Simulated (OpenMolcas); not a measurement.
**Property calculation of InHF (part 1 of 2)**

The run: property calculation of InHF, multiplicity 2. Method and program: KT2/ANO-R0, UKS, sfX2C, PCM solvent toluene (OpenMolcas 26.06).

The geometry comes from this level: PBE0-D4/def2-TZVP.

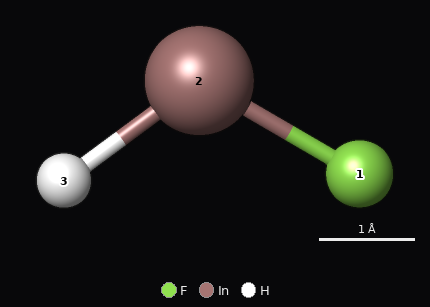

The structure (ball-and-stick view, seen on its broad side; atoms are numbered from 1 in the order of the input). Sticks mark near contacts. Bond lengths as drawn: F–In 1.97 Å and H–In 1.78 Å.

## Input file
```
&GATEWAY
  Coord
  3
  angstrom
  F        1.088400       0.989500       0.694300
  In      -0.522500       0.355100      -0.244800
  H       -0.576900      -1.409400      -0.462800
  Basis=ANO-R0
  Group=NoSym
  RF-Input
  PCM-Model
  Solvent=toluene
  End of RF-Input

&SEWARD
  GridInput
  Grid=Coarse
  End of Grid

&SCF
  UHF
  Spin=2
  KSDFT=KT2
  PrOrbitals=1 1

&LOPROP
  NoField
```

Run on 1 thread of Arm Neoverse V1, 24 GiB of memory available, shared host.

Launch command:
```bash
export MOLCAS_MEM=1860
pymolcas calc.input > calc.log
```

## Output
```
--- Start Module: gateway ---

                                              &GATEWAY

                       available to each process: 1.9 GB of memory, 1 thread

++    Symmetry information:
      ---------------------

                    Character Table for C1

                             E
                    a        1  x, y, xy, Rz, z, xz, Ry, yz, Rx, I
--

++    Basis set information:
      ----------------------

      Basis set label: F.ANO-R...2S1P.

      Electronic valence basis set:
      ------------------
      Associated Effective Charge   9.000000 au
      Associated Actual Charge      9.000000 au
      Nuclear Model: Finite nucleus - Gaussian distribution
        Gaussian exponent, Xi/bohr**(-2):  5.35469E+08

      Shell  nPrim  nBasis  Cartesian Spherical Contaminant
         s      13       2        X
         p       8       1        X

      Basis set label: IN.ANO-R...5S4P2D.

      Electronic valence basis set:
      ------------------
      Associated Effective Charge  49.000000 au
      Associated Actual Charge     49.000000 au
      Nuclear Model: Finite nucleus - Gaussian distribution
        Gaussian exponent, Xi/bohr**(-2):  1.95486E+08

      Shell  nPrim  nBasis  Cartesian Spherical Contaminant
         s      23       5        X
         p      18       4        X
         d      12       2                 X

      Basis set label: H.ANO-R...1S.

      Electronic valence basis set:
      ------------------
      Associated Effective Charge   1.000000 au
      Associated Actual Charge      1.000000 au
      Nuclear Model: Finite nucleus - Gaussian distribution
        Gaussian exponent, Xi/bohr**(-2):  2.12482E+09

      Shell  nPrim  nBasis  Cartesian Spherical Contaminant
         s       7       1        X
--

++    Molecular structure info:
      -------------------------

                    ************************************************
                    **** Cartesian Coordinates / bohr, angstrom ****
                    ************************************************

     Center  Label                x              y              z                     x              y              z
        1      F1               2.056778       1.869884       1.312037              1.088400       0.989500       0.694300
        2      IN2             -0.987382       0.671042      -0.462605             -0.522500       0.355100      -0.244800
        3      H3              -1.090183      -2.663380      -0.874565             -0.576900      -1.409400      -0.462800

                    ***************************************
                    *    InterNuclear Distances / bohr    *
                    ***************************************

               1 F1            2 IN2           3 H3
    1 F1       0.000000
    2 IN2      3.722027        0.000000
    3 H3       5.935914        3.361346        0.000000

                    *******************************************
                    *    InterNuclear Distances / angstrom    *
                    *******************************************

               1 F1            2 IN2           3 H3
    1 F1       0.000000
    2 IN2      1.969612        0.000000
    3 H3       3.141150        1.778748        0.000000
--

            Nuclear Potential Energy            134.57751255 au

--- Stop Module: gateway /rc=_RC_ALL_IS_WELL_ ---

--- Start Module: seward ---

                                              &SEWARD

                       available to each process: 1.9 GB of memory, 1 thread

               SEWARD will generate:
                  Multipole Moment integrals up to order  2
                  Kinetic Energy integrals
                  Nuclear Attraction integrals (finite nuclei - Gaussian type)
                  One-Electron Hamiltonian integrals
                  Velocity integrals
                  Relativistic X2C integrals
                  Reaction Field integrals (PCM)
                  Orbital angular momentum around ( -0.5595   0.8150  -0.2158 )
                  Velocity quadrupole around ( -0.5595   0.8150  -0.2158 )
                  Atomic mean-field integrals
                  Two-Electron Repulsion integrals

                   Integrals are discarded if absolute value <: 1.00E-14
                   Integral cutoff threshold is set to       <: 1.00E-16

            Nuclear Potential Energy            134.57751255 au

      Basis set specifications :
      Symmetry species         a
      Basis functions           33

--- Stop Module: seward /rc=_RC_ALL_IS_WELL_ ---
--- Module seward spent 2 seconds ---

--- Start Module: scf ---

                                                &SCF

                       available to each process: 1.9 GB of memory, 1 thread

++    Input section:
      --------------

      Header of the integral files:

      Cartesian coordinates in angstrom:
      -----------------------------------------------------
      No.  Label        X            Y            Z
      -----------------------------------------------------
       1   F1         1.08840000   0.98950000   0.69430000
       2   IN2       -0.52250000   0.35510000  -0.24480000
       3   H3        -0.57690000  -1.40940000  -0.46280000
      -----------------------------------------------------
      Nuclear repulsion energy =  134.57751255
--

++    Orbital specifications:
      -----------------------

      Symmetry species               1
                                     a
      Frozen orbitals                0
      Occupied orbitals alpha       30
      Occupied orbitals beta        29
      Secondary orbitals alpha       3
      Secondary orbitals beta        4
      Deleted orbitals               0
      Total number of orbitals      33
      Number of basis functions     33
--

      Molecular charge                           0.000

      Polarizable Continuum Model (PCM) activated
      Solvent: toluene
      Version: Dielectric
      Average area for surface element on the cavity boundary: 0.4000 angstrom^2
      Minimum radius for added spheres: 0.2000 angstrom
      Calculation type: equilibrium

      Numerical integration parameters
      --------------------------------
      Radial quadrature type:                         MHL
      Size of radial grid:                            35
      Lebedev angular grid:                           17
      Angular grid pruned with the crowding factor:  9.00E-01
                                 and fading factor:  3.00E+00
      Screening threshold for integral computation:   1.00E-11
      Radial quadrature accuracy:                     1.00E-25
      Maximum batch size:                             128
      AO values are stored on disk
      The same grid will be used for all iterations.

      DFT functional specifications
      -----------------------------
      Using Libxc version: 6.2.2
      Please cite the following reference:
      S. Lehtola, C. Steigemann, M. J.T. Oliveira, and M. A.L. Marques.,  SoftwareX 7, 1–5 (2018) doi:10.1016/j.softx.2017.11.002

      * Keal and Tozer, version 2

++    Optimization specifications:
      ----------------------------

      SCF Algorithm: Conventional USCF
      D(i)-D(i-1) density differences are used
      Number of density matrices in core                 5
      Maximum number of NDDO SCF iterations            400
      Maximum number of HF SCF iterations              400
      Threshold for SCF energy change             1.00E-09
      Threshold for density matrix                1.00E-04
      Threshold for Fock matrix                   1.50E-04
      Threshold for linear dependence             1.00E-09
      Threshold at which DIIS is turned on        1.50E-01
      Maximum depth in the DIIS procedure                5
      Maximum depth in the BFGS Hessian update          30
      Threshold at which QNR/C2DIIS is turned on  7.50E-02
      Threshold for Norm(delta) (QNR/C2DIIS)      1.00E-03
      All orbitals punched on: UHFORB
--

      Input vectors read from INPORB
      Orbital file label: *Guess orbitals

++ Convergence information
                               UHF KT2        iterations: Energy and convergence statistics

Iter     Tot. KT2        One-elec.       Two-elec.     Energy      Max Dij or  Max Fij      DNorm      TNorm      AccCon     Time
         Energy          Energy          Energy        Change      Delta Norm                                                in Sec.

 The total and one-electron energies are shifted by a value of      5000. a.u.

   1  -999.371735644 -3285.433147918  2355.926101728   0.00E+00    6.09E-01*   1.00E-01*    1.09E+01   5.37E+02   None         0.
   2  -991.524293702 -3269.012628875  2347.353024628   7.85E+00*   8.30E-01*   5.94E-02*    1.06E+01   5.39E+02   EDIIS        0.
   3  -997.678752929 -3276.425697963  2348.611634488  -6.15E+00*   3.97E-01*   5.85E-02*    4.70E+00   5.38E+02   EDIIS        0.
   4  -999.576859574 -3282.763896014  2353.051725894  -1.90E+00*   3.53E-01*   4.85E-02*    2.15E+00   5.38E+02   EDIIS        0.
   5  -999.597977242 -3285.696726383  2355.963438595  -2.11E-02*   4.90E-02*   1.71E-02*    8.69E-01   5.38E+02   EDIIS        0.
   6  -999.648336410 -3284.187735531  2354.404088575  -5.04E-02*   1.10E-02*   1.11E-03*    2.13E-01   5.38E+02   c2DIIS       0.
   7  -999.648379971 -3284.270474533  2354.486784017  -4.36E-05*   4.45E-02*   1.83E-03*    3.09E-02   5.38E+02   QNRc2DIIS    0.
   8  -999.648103149 -3284.378325167  2354.594911472   2.77E-04*   3.63E-02*   6.87E-03*    6.67E-02   5.38E+02   QNRc2DIIS    0.
   9  -999.648396901 -3284.274720846  2354.491013400  -2.94E-04*   2.16E-03*   1.53E-04*    5.61E-02   5.38E+02   QNRc2DIIS    0.
  10  -999.648397151 -3284.282976957  2354.499269260  -2.50E-07*   1.01E-03*   4.55E-05     4.49E-03   5.38E+02   QNRc2DIIS    0.
  11  -999.648397193 -3284.281593361  2354.497885622  -4.19E-08*   7.55E-05    8.12E-06     1.81E-03   5.38E+02   QNRc2DIIS    0.
  12  -999.648397193 -3284.281460806  2354.497753067  -4.31E-10    1.15E-05    9.82E-07     1.47E-04   5.38E+02   QNRc2DIIS    0.

       Convergence after  12 Iterations
--

 *****************************************************************************************************************************
 *                                             SCF/KS-DFT Program, Final results                                             *
 *                                                       Final Results                                                       *
 *****************************************************************************************************************************

::    Total KS-DFT energy                           -5999.6483971931
      One-electron energy                           -8284.2814608058
      Two-electron energy                            2354.4977530669
      Nuclear repulsion energy                        -69.8646894543
      Kinetic energy (interpolated)                  6795.9225812348
      Virial theorem                                    0.8828305981
      Total spin, S(S+1)                                0.7533383224
      Total spin, S                                     0.5016677705
      Max non-diagonal density matrix element           0.0000052201
      Max non-diagonal Fock matrix element              0.0000001602

      All orbitals with orbital energies smaller than  E(LUMO)+0.5 are printed

++    Molecular orbitals:
      -------------------

      Title: UKS-DFT orbitals (alpha)

      Molecular orbitals for symmetry species 1: a

          Some orbital energies have been scaled by powers of 10, the power is written right after the orbital index

          Orbital            1 (1)     2         3         4         5         6         7         8         9        10
          Energy         -102.1036 -153.2864 -137.6313 -137.6309 -137.6307  -29.2960  -24.4906  -24.1552  -24.1535  -24.1528
          Occ. No.          1.0000    1.0000    1.0000    1.0000    1.0000    1.0000    1.0000    1.0000    1.0000    1.0000

          Orbital           11        12        13        14        15        16        17        18        19        20
          Energy          -16.1806  -16.1804  -16.1799  -16.1788  -16.1787   -4.5311   -2.9981   -2.9966   -2.9950   -1.0228
          Occ. No.          1.0000    1.0000    1.0000    1.0000    1.0000    1.0000    1.0000    1.0000    1.0000    1.0000

          Orbital           21        22        23        24        25        26        27        28        29        30
          Energy           -0.7891   -0.7881   -0.7849   -0.7796   -0.7744   -0.3982   -0.3087   -0.2736   -0.2683   -0.1942
          Occ. No.          1.0000    1.0000    1.0000    1.0000    1.0000    1.0000    1.0000    1.0000    1.0000    1.0000

          Orbital           31        32        33
          Energy           -0.1048   -0.0233    0.0235
          Occ. No.          0.0000    0.0000    0.0000

--

++    Static properties:
      ------------------

      LoProp Charges per center

                   F1       IN2      H3
      Nuclear      9.0000  49.0000   1.0000
      Electronic  -9.1040 -48.6761  -1.2199

      Total       -0.1040   0.3239  -0.2199
--

      All orbitals with orbital energies smaller than  E(LUMO)+0.5 are printed

++    Molecular orbitals:
      -------------------

      Title: UKS-DFT orbitals (beta)

      Molecular orbitals for symmetry species 1: a

          Some orbital energies have been scaled by powers of 10, the power is written right after the orbital index

          Orbital            1 (1)     2         3         4         5         6         7         8         9        10
          Energy         -102.1035 -153.2861 -137.6311 -137.6304 -137.6303  -29.2956  -24.4860  -24.1545  -24.1530  -24.1524
          Occ. No.          1.0000    1.0000    1.0000    1.0000    1.0000    1.0000    1.0000    1.0000    1.0000    1.0000

          Orbital           11        12        13        14        15        16        17        18        19        20
          Energy          -16.1799  -16.1799  -16.1793  -16.1783  -16.1783   -4.5297   -2.9963   -2.9955   -2.9930   -1.0037
          Occ. No.          1.0000    1.0000    1.0000    1.0000    1.0000    1.0000    1.0000    1.0000    1.0000    1.0000
```

Cost: the OpenMolcas run behind this (3 atoms in its input) took 6.6 s (wall time) on one thread of Arm Neoverse V1. The machine was shared with other jobs, which can slow a run.
